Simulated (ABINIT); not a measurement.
# Neighbours in SbAs, shell by shell

SbAs in the trigonal space group R3m, with a = 4.035 Å and c = 10.426 Å. Cell and atoms were relaxed with LDA in ABINIT.

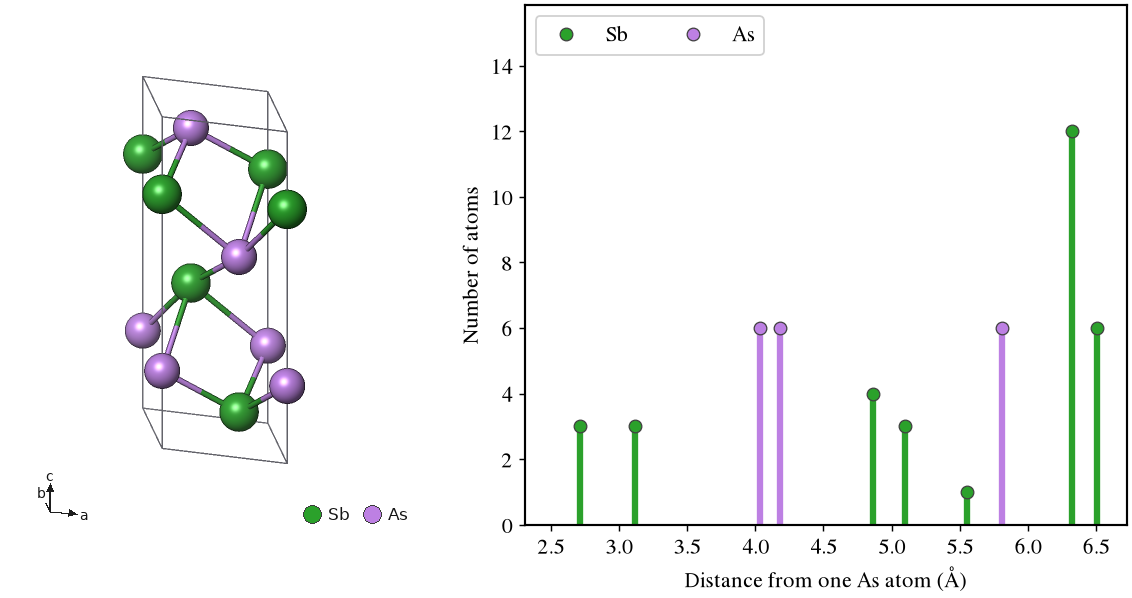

Counting outward from one As, the atoms come in shells: 3 Sb at 2.72 Å, 3 Sb at 3.12 Å, 6 As at 4.03 Å and 6 As at 4.18 Å. A pair distribution function has its peaks at these distances, each broadened by the atoms' motion. The nearest other As atoms lie 4.03 Å away, 1.48 times as far as the first shell.

| distance (Å) | element | atoms |
| --- | --- | --- |
| 2.717 | Sb | 3 |
| 3.120 | Sb | 3 |
| 4.035 | As | 6 |
| 4.184 | As | 6 |
| 4.867 | Sb | 4 |
| 5.100 | Sb | 3 |
| 5.552 | Sb | 1 |
| 5.812 | As | 6 |
| 6.324 | Sb | 12 |
| 6.503 | Sb | 6 |

Run time: 6.8 min on 4 MPI ranks of Arm Neoverse V1, shared host (ABINIT, relax cell and atoms, LDA, SbAs, 2 atoms, k-mesh 9×9×9, cutoff 544.2 eV).
